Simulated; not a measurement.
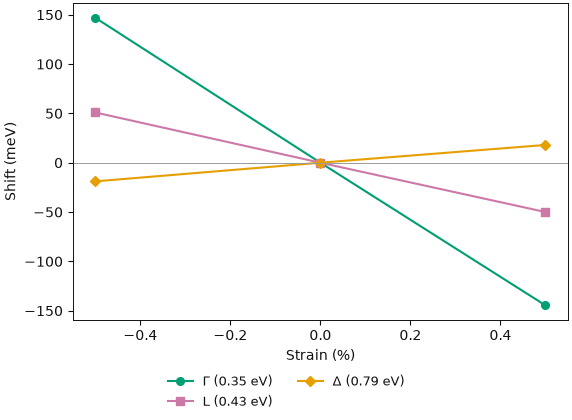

Shifts of the lowest conduction level at the points named, against the centre of the valence top at Γ (unstrained energies in the legend). Δ is the valley on the line from Γ to X.

System: diamond-type Ge, space group Fd-3m, 2 atoms in the primitive cell, in a cell relaxed beforehand; cubic a = 5.675 Å. Here all lengths are changed by ±0.5 %, and the atoms are carried along without relaxing. Computed with an electronic-structure code: r2SCAN, built-in PAW set, no spin polarisation, no spin-orbit coupling, 12×12×12 k mesh, 500 eV cutoff.

### How fast does each conduction level move?

For each 1 % of strain: −291 meV at Γ, −101 meV at L and +37 meV at Δ. Over dlnV = 3 % that gives deformation potentials of −9.7 eV at Γ, −3.4 eV at L and +1.2 eV at Δ, against the valence top.

Spin-orbit coupling is left out, which matters for Ge. The PAW data sets were made with another functional. LDA, GGA and most meta-GGA functionals understate gaps.

Cost: 3 timed runs behind this (inputs of 2 atoms) needed 6.2 to 9.6 s of wall time each, on one thread of Intel Xeon Platinum 8488C (Sapphire Rapids). The hosts were shared with other jobs. The program was a development build.
